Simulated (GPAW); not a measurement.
# Energy loss in Hf at growing momentum

Hafnium (Hf) in the hexagonal space group P6₃/mmc, with a = 3.197 Å and c = 5.058 Å. GPAW computed the loss function with PBE in the random-phase approximation, with local fields, on 18 × 18 × 9 k-points and with Lorentzian lines of 0.30 eV full width. Each curve belongs to one momentum that the fast electron hands over, and is widened by a Gaussian of 0.8 eV, much as a spectrometer would do.

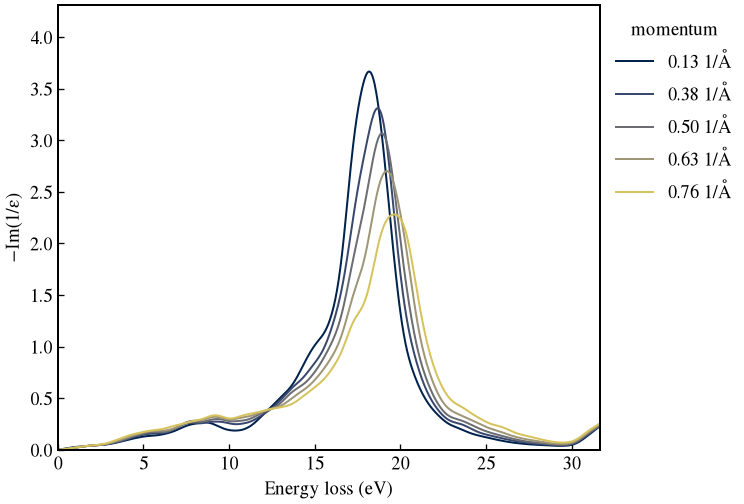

| momentum (1/Å) | highest point (eV) | its height |
| --- | --- | --- |
| 0.13 | 18.2 | 3.67 |
| 0.38 | 18.7 | 3.31 |
| 0.50 | 18.9 | 3.07 |
| 0.63 | 19.2 | 2.70 |
| 0.76 | 19.7 | 2.28 |

The highest point moves up with momentum, from 18.2 to 19.7 eV. Its height falls with each step. The momentum lies across the main axis.

The run also holds a curve at 1.01 1/Å, not shown here.

Measured cost of this study's runs, whether or not they are used above (GPAW, PBE, Hf, 2 atoms, cutoff 500 eV), all on 1 thread of Intel Xeon at 2.70GHz, shared host:

| run | k-mesh | local-field cutoff | wall time |
| --- | --- | --- | --- |
| SCF | 9×9×5 | – | 21 s |
| states at fixed density | 18×18×9 | – | 5.8 min |
| loss spectrum | 18×18×9 | 50 eV | 15 min |

Each time is that of one step. Some steps read the files of earlier runs, which need not all be listed here.
